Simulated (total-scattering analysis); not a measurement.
# Heating the zinc-blende solid solution (Zn₀.₃₇,Cd₀.₃₆,Hg₀.₂₇)Te: what happens to the pair distribution function

512 atoms of the zinc-blende solid solution (Zn₀.₃₇,Cd₀.₃₆,Hg₀.₂₇)Te were heated step by step at zero pressure. The method: classical molecular dynamics, Stillinger-Weber II-VI potential (Zhou et al., Phys. Rev. B 88, 085309 (2013)). On the left stands the X-ray G(r) at three temperatures, each an average over 5.2 ps, on the right the mean square displacement along one direction. The run at 1920 K is left out, neither a sound crystal nor a full liquid.

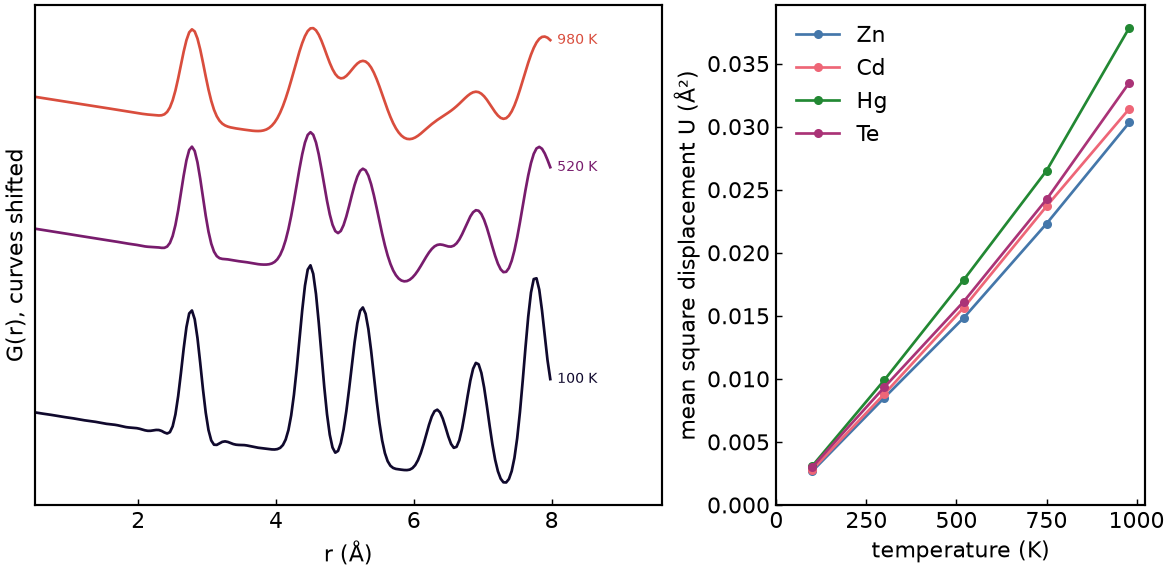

The peaks of G(r) are the distances between atoms; small ripples between them can come from the limited range of Q. Heating makes them wider and lower, since every atom swings further: U of Te grows from 0.0094 Å² at 300 K to 0.034 Å² at 980 K. Over that range T rises 3.3-fold and U between 3.6-fold (Zn) and 3.8-fold (Hg), more than in proportion, since the vibrations aren't quite harmonic. The motion is classical, so U goes to zero with the temperature; real atoms keep their zero-point motion. None of the runs shown melted in its few picoseconds. A small perfect crystal without a surface can be heated well beyond its melting point before it melts.

Values given without a source come from calculations.

Measured cost: 37 s on 1 thread of Arm Neoverse V1, shared host (LAMMPS, dynamics of 29500 steps in all, Zn47Cd46Hg35Te128, 512 atoms).
